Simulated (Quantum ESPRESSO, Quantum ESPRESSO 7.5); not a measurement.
## Tuning the work function of Ta(100)

Aim: how a monolayer of each of several elements shifts the work function of Ta(100).

Main program and level: Quantum ESPRESSO 7.5; plane-wave DFT, PBE, GBRV ultrasoft pseudopotentials.

**What experiment says.**

“Anisotropic work function of elemental crystals” (2019, arxiv:1902.07811) quotes from earlier work for Ta (clean (100) face): work function (clean (100) face) 4.1 eV.

**1. The starting structure**

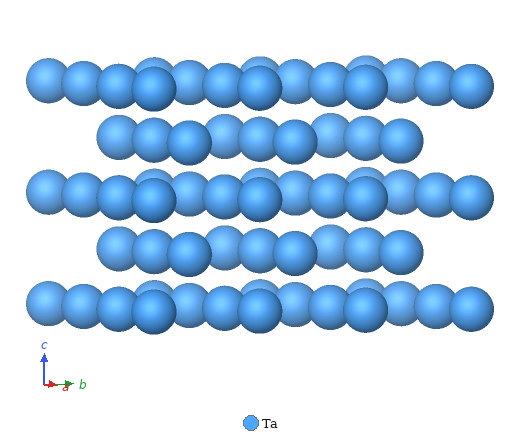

The starting structure, seen from the side, with the c axis up (tantalum blue). 3×3×1 cells are drawn. Some periodic images of atoms are drawn too.

The cell holds 5 atoms: 5 Ta. Cell: a = 3.310 Å, b = 3.310 Å, c = 22.620 Å, α = 90.0°, β = 90.0°, γ = 90.0°. It derives from Ta. Vacuum lies along c.

This is the clean slab. Each overlayer is one atom a surface cell, set on the hollow site and held there by symmetry.

**2. Relaxing the ions, clean face, with nosym = False**

A first try, with the settings that serve most slabs.

Contents of clean.relax.try.in:

```
&control
  prefix = 'clean.relax'
  outdir = './out'
  pseudo_dir = './pseudo'
  nstep = 40
  forc_conv_thr = 0.001
  calculation = 'relax'
/
&system
  ibrav = 0
  nat = 5
  ntyp = 1
  ecutwfc = 40
  ecutrho = 200
  occupations = 'smearing'
  smearing = 'mv'
  degauss = 0.02
/
&electrons
  conv_thr = 1e-07
  mixing_beta = 0.4
  electron_maxstep = 120
  mixing_mode = 'local-TF'
/
&ions
/
ATOMIC_SPECIES
  Ta  180.9479  ta_pbe_v1.uspp.F.UPF
CELL_PARAMETERS angstrom
  3.31000000000000 0.00000000000000 0.00000000000000
  0.00000000000000 3.31000000000000 0.00000000000000
  0.00000000000000 0.00000000000000 22.62000000000000
ATOMIC_POSITIONS crystal
  Ta  0.000000000000 0.000000000000 0.353669319187 0 0 0
  Ta  0.500000000000 0.500000000000 0.426834659593 0 0 0
  Ta  0.000000000000 0.000000000000 0.500000000000 0 0 0
  Ta  0.500000000000 0.500000000000 0.573165340407
  Ta  0.000000000000 0.000000000000 0.646330680813
K_POINTS automatic
  8 8 1 0 0 0
```

Command:

```sh
OMP_NUM_THREADS=1 mpirun -n 4 pw.x -nk 4 -in clean.relax.try.in > clean.relax.try.out
```

Log:

```text
Program PWSCF v.7.5 starts
[citation notice left out]

     Parallel version (MPI & OpenMP), running on       4 processor cores
     Number of MPI processes:                 4
     Threads/MPI process:                     1

     MPI processes distributed on     1 nodes
[...]
Current dimensions of program PWSCF are:
     Max number of different atomic species (ntypx) = 10
     Max number of k-points (npk) =  40000
     Max angular momentum in pseudopotentials (lmaxx) =  4
     Message from routine setup:
     using ibrav=0 with symmetry is DISCOURAGED, use correct ibrav instead

     K-points division:     npool     =       4
     Subspace diagonalization in iterative solution of the eigenvalue problem:
     a serial algorithm will be used

     G-vector sticks info
     --------------------
     sticks:   dense  smooth     PW     G-vecs:    dense   smooth      PW
     Sum         621     497    149                79701    57253    9707

     Using Slab Decomposition

     bravais-lattice index     =            0
     lattice parameter (alat)  =       6.2550  a.u.
     unit-cell volume          =    1672.4194 (a.u.)^3
     number of atoms/cell      =            5
     number of atomic types    =            1
     number of electrons       =        65.00
     number of Kohn-Sham states=           40
     kinetic-energy cutoff     =      40.0000  Ry
     charge density cutoff     =     200.0000  Ry
     scf convergence threshold =      1.0E-07
     mixing beta               =       0.4000
     number of iterations used =            8  local-TF  mixing
     energy convergence thresh.=      1.0E-04
     force convergence thresh. =      1.0E-03
     Exchange-correlation= SLA  PW   PBE  PBE
                           (   1   4   3   4   0   0   0)
     nstep                     =           40

[...]
PseudoPot. # 1 for Ta read from file:
     ./pseudo/ta_pbe_v1.uspp.F.UPF
     Pseudo is Ultrasoft + core correction, Zval = 13.0
     Generated by new atomic code, or converted to UPF format
     Using radial grid of  921 points,  7 beta functions with:
                l(1) =   0
                l(2) =   0
                l(3) =   1
                l(4) =   1
                l(5) =   2
                l(6) =   2
                l(7) =   3
     Q(r) pseudized with  6 coefficients,  rinner =    1.300   1.300   1.300
                                                       1.300   1.300   1.300
                                                       1.300

     atomic species   valence    mass     pseudopotential
     Ta               13.00   180.94790     Ta( 1.00)

     16 Sym. Ops., with inversion, found

   Cartesian axes

     site n.     atom                  positions (alat units)
[...]
negative rho (up, down):  4.820E-01 0.000E+00

[...]
total energy              =    -708.86223636 Ry
     estimated scf accuracy    <       2.49890082 Ry

[...]
iteration # 29     ecut=    40.00 Ry     beta= 0.40
[...]
negative rho (up, down):  4.864E-01 0.000E+00

[...]
total energy              =    -709.11855834 Ry
     estimated scf accuracy    <       0.00000011 Ry

     iteration # 30     ecut=    40.00 Ry     beta= 0.40
[...]
negative rho (up, down):  4.864E-01 0.000E+00

[...]
End of self-consistent calculation

          k = 0.0000 0.0000 0.0000 (  7143 PWs)   bands (ev):

   -63.7628 -63.7628 -62.8175 -62.7750 -62.6577 -30.2848 -30.2813 -30.1182
   -30.1182 -30.1145 -30.1145 -29.5238 -29.3965 -29.3965 -29.3106 -29.1479
   -29.1479 -28.9443 -28.8428 -28.8428  -2.9688  -1.5433   0.3108   0.8954
     1.0084   1.4232   1.7449   3.2748   4.3595   4.5279   5.0150   5.0150
     5.0385   5.0385   5.2810   5.3327   5.6916   5.6916   6.0419   7.1659

[...]
the Fermi energy is     4.5563 ev

!    total energy              =    -709.11855834 Ry
     estimated scf accuracy    <          5.4E-09 Ry
     smearing contrib. (-TS)   =      -0.00133737 Ry
     internal energy E=F+TS    =    -709.11722098 Ry

     The total energy is F=E-TS. E is the sum of the following terms:
     one-electron contribution =   -4000.04550737 Ry
     hartree contribution      =    1997.67713910 Ry
     xc contribution           =    -210.73293841 Ry
     ewald contribution        =    1503.98408570 Ry

     convergence has been achieved in  30 iterations

     negative rho (up, down):  4.864E-01 0.000E+00

     Forces acting on atoms (cartesian axes, Ry/au):

     atom    1 type  1   force =     0.00000000    0.00000000    0.05167468
     atom    2 type  1   force =     0.00000000    0.00000000   -0.05629474
     atom    3 type  1   force =     0.00000000    0.00000000    0.00000000
     atom    4 type  1   force =     0.00000000    0.00000000    0.05629474
     atom    5 type  1   force =     0.00000000    0.00000000   -0.05167468

     Total force =     0.076416     Total SCF correction =     0.000259

     BFGS Geometry Optimization
     Energy error            =      5.3E-03 Ry
     Gradient error          =      5.6E-02 Ry/Bohr

     number of scf cycles    =   1
     number of bfgs steps    =   0

     energy             new  =    -709.1185583446 Ry

     new trust radius        =       0.0562947397 bohr
     new conv_thr            =       0.0000001000 Ry

ATOMIC_POSITIONS (crystal)
Ta               0.0000000000        0.0000000000        0.3536693192    0   0   0
Ta               0.5000000000        0.5000000000        0.4268346596    0   0   0
[MPI's abort notice left out]
Ta               0.0000000000        0.0000000000        0.5000000000    0   0   0
Ta               0.5000000000        0.5000000000        0.5744823118
Ta               0.0000000000        0.0000000000        0.6451217922

 %%%%%%%%%%%%%%%%%%%%%%%%%%%%%%%%%%%%%%%%%%%%%%%%%%%%%%%%%%%%%%%%%%%%%%%%%%%%%%
     Error in routine checkallsym (1):
     some of the original symmetry operations not satisfied
 %%%%%%%%%%%%%%%%%%%%%%%%%%%%%%%%%%%%%%%%%%%%%%%%%%%%%%%%%%%%%%%%%%%%%%%%%%%%%%

     stopping ...
[the rest left out]
```

It took 72 s on 4 MPI ranks of Intel Xeon Platinum 8559C (Emerald Rapids), shared host; peak memory 0.91 GiB.

This try failed: “checkallsym (1): some of the original symmetry operations not satisfied”.

The message: “checkallsym (1): some of the original symmetry operations not satisfied”. The slab starts symmetric, and holding atoms on one side alone breaks that symmetry at the first step; without symmetry the check falls away, at the price of more k points.

**3. Relaxation with pw.x, clean face**

The run is repeated without symmetry.

The upper layers and the overlayer are relaxed in a plain periodic cell; the small field of the images is left in for this step. Atoms flagged 0 0 0 are held.

clean.relax.in is the input of step 2 with these lines changed:

```diff
@@ -17,2 +17,3 @@
   degauss = 0.02
+  nosym = .true.
 /
```

Command:

```sh
OMP_NUM_THREADS=1 mpirun -n 4 pw.x -nk 4 -in clean.relax.in > clean.relax.out
```

Log:

```text
[banner, memory and clock lines left out]
Program PWSCF v.7.5 starts
[citation notice left out]

[...]
bravais-lattice index     =            0
     lattice parameter (alat)  =       6.2550  a.u.
     unit-cell volume          =    1672.4194 (a.u.)^3
     number of atoms/cell      =            5
     number of atomic types    =            1
     number of electrons       =        65.00
     number of Kohn-Sham states=           40
     kinetic-energy cutoff     =      40.0000  Ry
     charge density cutoff     =     200.0000  Ry
     scf convergence threshold =      1.0E-07
     mixing beta               =       0.4000
     number of iterations used =            8  local-TF  mixing
     energy convergence thresh.=      1.0E-04
     force convergence thresh. =      1.0E-03
     Exchange-correlation= SLA  PW   PBE  PBE
                           (   1   4   3   4   0   0   0)
     nstep                     =           40

[...]
PseudoPot. # 1 for Ta read from file:
     ./pseudo/ta_pbe_v1.uspp.F.UPF
     Pseudo is Ultrasoft + core correction, Zval = 13.0
     Generated by new atomic code, or converted to UPF format
     Using radial grid of  921 points,  7 beta functions with:
                l(1) =   0
                l(2) =   0
                l(3) =   1
                l(4) =   1
                l(5) =   2
                l(6) =   2
                l(7) =   3
     Q(r) pseudized with  6 coefficients,  rinner =    1.300   1.300   1.300
                                                       1.300   1.300   1.300
                                                       1.300

     atomic species   valence    mass     pseudopotential
     Ta               13.00   180.94790     Ta( 1.00)

     No symmetry found

[...]
number of k points=    34  Marzari-Vanderbilt smearing, width (Ry)=  0.0200
[...]
Dense  grid:    79701 G-vectors     FFT dimensions: (  30,  30, 200)

     Smooth grid:    57253 G-vectors     FFT dimensions: (  25,  25, 180)

     Initial potential from superposition of free atoms

     starting charge      64.9944, renormalised to      65.0000

     negative rho (up, down):  4.684E-01 0.000E+00
     Starting wfcs are   65 randomized atomic wfcs

     per-process dynamical memory:   106.4 Mb

     Self-consistent Calculation

     iteration #  1     ecut=    40.00 Ry     beta= 0.40
     Davidson diagonalization with overlap
     ethr =  1.00E-02,  avg # of iterations =  2.0

     negative rho (up, down):  4.723E-01 0.000E+00

     total energy              =    -709.23198004 Ry
     estimated scf accuracy    <       5.06565368 Ry

     iteration #  2     ecut=    40.00 Ry     beta= 0.40
[...]
negative rho (up, down):  4.820E-01 0.000E+00

[...]
total energy              =    -708.86176151 Ry
     estimated scf accuracy    <       2.49973870 Ry

     iteration #  3     ecut=    40.00 Ry     beta= 0.40
[...]
negative rho (up, down):  4.730E-01 0.000E+00

[...]
total energy              =    -708.60958556 Ry
     estimated scf accuracy    <       2.64128640 Ry

     iteration #  4     ecut=    40.00 Ry     beta= 0.40
[...]
negative rho (up, down):  4.807E-01 0.000E+00

[...]
total energy              =    -709.45776671 Ry
     estimated scf accuracy    <       5.61466830 Ry

     iteration #  5     ecut=    40.00 Ry     beta= 0.40
[...]
negative rho (up, down):  4.821E-01 0.000E+00

[...]
total energy              =    -709.30657527 Ry
     estimated scf accuracy    <       5.24822007 Ry

     iteration #  6     ecut=    40.00 Ry     beta= 0.40
[...]
negative rho (up, down):  4.819E-01 0.000E+00

[...]
total energy              =    -709.30164430 Ry
     estimated scf accuracy    <       3.76146598 Ry

[...]
iteration # 28     ecut=    40.00 Ry     beta= 0.40
[...]
negative rho (up, down):  4.864E-01 0.000E+00

[...]
total energy              =    -709.11855826 Ry
     estimated scf accuracy    <       0.00000021 Ry

     iteration # 29     ecut=    40.00 Ry     beta= 0.40
[...]
negative rho (up, down):  4.865E-01 0.000E+00

[...]
total energy              =    -709.11855805 Ry
     estimated scf accuracy    <       0.00000217 Ry

     iteration # 30     ecut=    40.00 Ry     beta= 0.40
[...]
negative rho (up, down):  4.864E-01 0.000E+00

[...]
total energy              =    -709.11855828 Ry
     estimated scf accuracy    <       0.00000052 Ry

     iteration # 31     ecut=    40.00 Ry     beta= 0.40
[...]
negative rho (up, down):  4.864E-01 0.000E+00

[...]
End of self-consistent calculation

          k = 0.0000 0.0000 0.0000 (  7143 PWs)   bands (ev):

   -63.7627 -63.7627 -62.8173 -62.7750 -62.6572 -30.2847 -30.2812 -30.1181
   -30.1181 -30.1144 -30.1144 -29.5234 -29.3962 -29.3962 -29.3106 -29.1479
   -29.1479 -28.9439 -28.8425 -28.8425  -2.9687  -1.5431   0.3109   0.8955
     1.0086   1.4234   1.7450   3.2750   4.3597   4.5280   5.0152   5.0152
     5.0385   5.0386   5.2811   5.3329   5.6918   5.6918   6.0420   7.1660

          k = 0.0000 0.1250 0.0000 (  7139 PWs)   bands (ev):

   -63.7614 -63.7613 -62.8121 -62.7743 -62.6606 -30.2887 -30.2850 -30.1520
   -30.1513 -30.1095 -30.1065 -29.5231 -29.4717 -29.3779 -29.2606 -29.1820
   -29.1508 -28.9158 -28.8636 -28.8610  -2.6461  -1.2886   0.4468   1.0756
     1.2441   1.4760   1.9837   3.2595   4.1764   4.4634   4.5335   4.6809
     4.7076   5.2012   5.2276   5.3823   5.3868   6.4490   6.4906   6.5906

[...]
the Fermi energy is     4.5564 ev

!    total energy              =    -709.11855831 Ry
     estimated scf accuracy    <       0.00000004 Ry
     smearing contrib. (-TS)   =      -0.00133645 Ry
     internal energy E=F+TS    =    -709.11722186 Ry

     The total energy is F=E-TS. E is the sum of the following terms:
     one-electron contribution =   -4000.04098935 Ry
     hartree contribution      =    1997.67259161 Ry
     xc contribution           =    -210.73290983 Ry
     ewald contribution        =    1503.98408570 Ry

     convergence has been achieved in  31 iterations

     negative rho (up, down):  4.864E-01 0.000E+00

     Forces acting on atoms (cartesian axes, Ry/au):

     atom    1 type  1   force =     0.00000014   -0.00000006    0.05164694
     atom    2 type  1   force =    -0.00000000    0.00000002   -0.05638214
     atom    3 type  1   force =     0.00000003   -0.00000003    0.00000325
     atom    4 type  1   force =    -0.00000006    0.00000002    0.05638435
     atom    5 type  1   force =    -0.00000011    0.00000004   -0.05165240

     Total force =     0.076467     Total SCF correction =     0.000816

     BFGS Geometry Optimization
     Energy error            =      5.3E-03 Ry
     Gradient error          =      5.6E-02 Ry/Bohr

     number of scf cycles    =   1
     number of bfgs steps    =   0

     energy             new  =    -709.1185583139 Ry

     new trust radius        =       0.0563843496 bohr
     new conv_thr            =       0.0000001000 Ry

ATOMIC_POSITIONS (crystal)
Ta               0.0000000000        0.0000000000        0.3536693192    0   0   0
Ta               0.5000000000        0.5000000000        0.4268346596    0   0   0
Ta               0.0000000000        0.0000000000        0.5000000000    0   0   0
Ta               0.4999999900        0.5000000027        0.5744844082
Ta              -0.0000000170        0.0000000066        0.6451223133

[...]
NEW-OLD atomic charge density approx. for the potential

     negative rho (up, down):  4.912E-01 0.000E+00

     per-process dynamical memory:   121.6 Mb

[...]
!    total energy              =    -709.12365756 Ry
[...]
Total force =     0.056694     Total SCF correction =     0.000256
[...]
number of bfgs steps    =   1
[...]
energy             new  =    -709.1236575628 Ry
[...]
new trust radius        =       0.0620227846 bohr
[...]
!    total energy              =    -709.12747288 Ry
[...]
Total force =     0.033541     Total SCF correction =     0.000620
[...]
number of bfgs steps    =   2
[...]
energy             new  =    -709.1274728757 Ry
[...]
new trust radius        =       0.0930341769 bohr
[...]
!    total energy              =    -709.12937841 Ry
[...]
Total force =     0.013073     Total SCF correction =     0.000170
[...]
number of bfgs steps    =   3
[...]
energy             new  =    -709.1293784146 Ry
[...]
new trust radius        =       0.0097278264 bohr
[...]
!    total energy              =    -709.12988619 Ry
[...]
Total force =     0.009361     Total SCF correction =     0.000023
[...]
number of bfgs steps    =   6
[...]
energy             new  =    -709.1298861897 Ry
[...]
new trust radius        =       0.0240763703 bohr
[...]
Self-consistent Calculation

[...]
iteration # 12     ecut=    40.00 Ry     beta= 0.40
[...]
negative rho (up, down):  4.893E-01 0.000E+00

[...]
End of self-consistent calculation

          k = 0.0000 0.0000 0.0000 (  7143 PWs)   bands (ev):

   -63.7128 -63.4159 -62.8134 -62.7036 -62.5143 -30.2388 -30.0646 -30.0646
   -30.0396 -29.8675 -29.8675 -29.5184 -29.3577 -29.3577 -29.1876 -28.9939
   -28.9939 -28.8799 -28.7702 -28.7702  -2.9424  -1.5126   0.4138   0.8201
     1.0470   1.5835   1.5944   3.3438   4.4233   4.6018   5.0332   5.0332
     5.1813   5.2408   5.2408   5.6780   5.6994   5.6994   5.8571   7.1632

          k = 0.0000 0.1250 0.0000 (  7139 PWs)   bands (ev):

   -63.7115 -63.4139 -62.8087 -62.7056 -62.5152 -30.2427
```

Elapsed: 9.6 min, on 4 MPI ranks; peak memory 0.99 GiB; 38 min of CPU time.

The steps of the relaxation:

```csv
step,energy less that of the first step (eV),largest force (eV/Å)
1,0.0000,1.4497
2,-0.0694,1.0694
3,-0.1213,0.7282
4,-0.1472,0.2868
5,-0.1493,0.2461
6,-0.1514,0.2173
7,-0.1541,0.1883
8,-0.1574,0.1475
9,-0.1608,0.0826
10,-0.1623,0.0040
11,-0.1623,0.0006
```

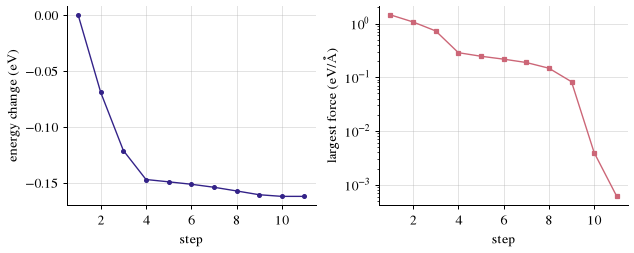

Energy and largest force along the relaxation.

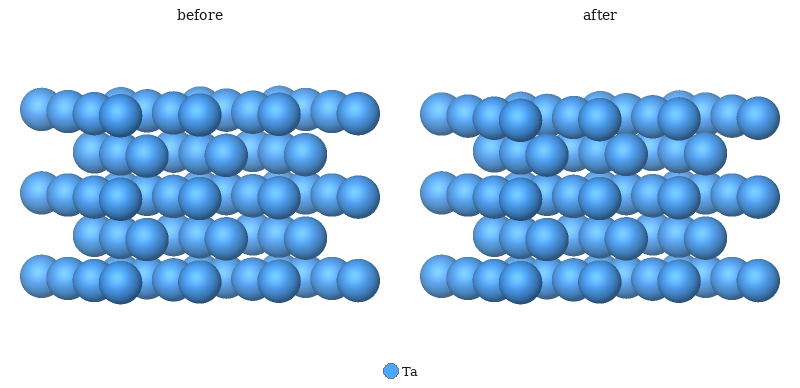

Before and after, at one scale.

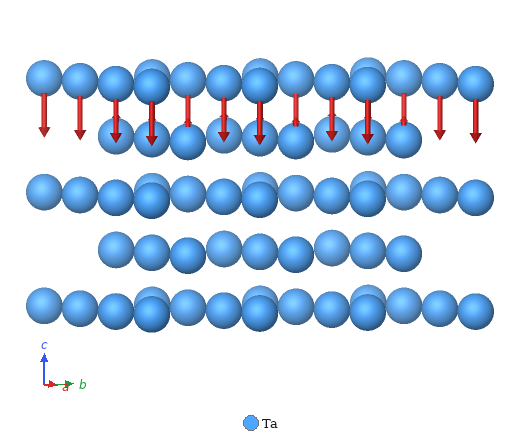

Displacements in the relaxation, exaggerated; the longest in the cell stands for 0.18 Å. 3×3×1 cells are drawn. Some periodic images of atoms are drawn too.

The atoms that moved most (Å):

| atom | dx | dy | dz | length |
| --- | --- | --- | --- | --- |
| Ta5 | 0.000 | 0.000 | -0.182 | 0.182 |
| Ta4 | 0.000 | 0.000 | 0.038 | 0.038 |

The relaxation lowers the energy by 32 meV an atom. On the free atoms the largest force ends at 0.001 eV/Å.

This step gave:

* free energy: -9648.2118 eV
* Fermi energy: 4.586 eV

[end of part 1 of 8]

[Logs are printed without paths, hosts, clocks, repeated set-up lines and the standing remarks that a program may print on its own settings, such as how far it seeks lower states.]

[Hosts, paths, dates, database ids (printed as entryN), source tags and the programs' standing remarks are cut or masked in the printed files.]

[Maps of the electrostatic potential energy from the unnamed code leave out the sawtooth potential of an applied field or a dipole correction, so their vacuum need not be flat; planar profiles and work functions include it.]
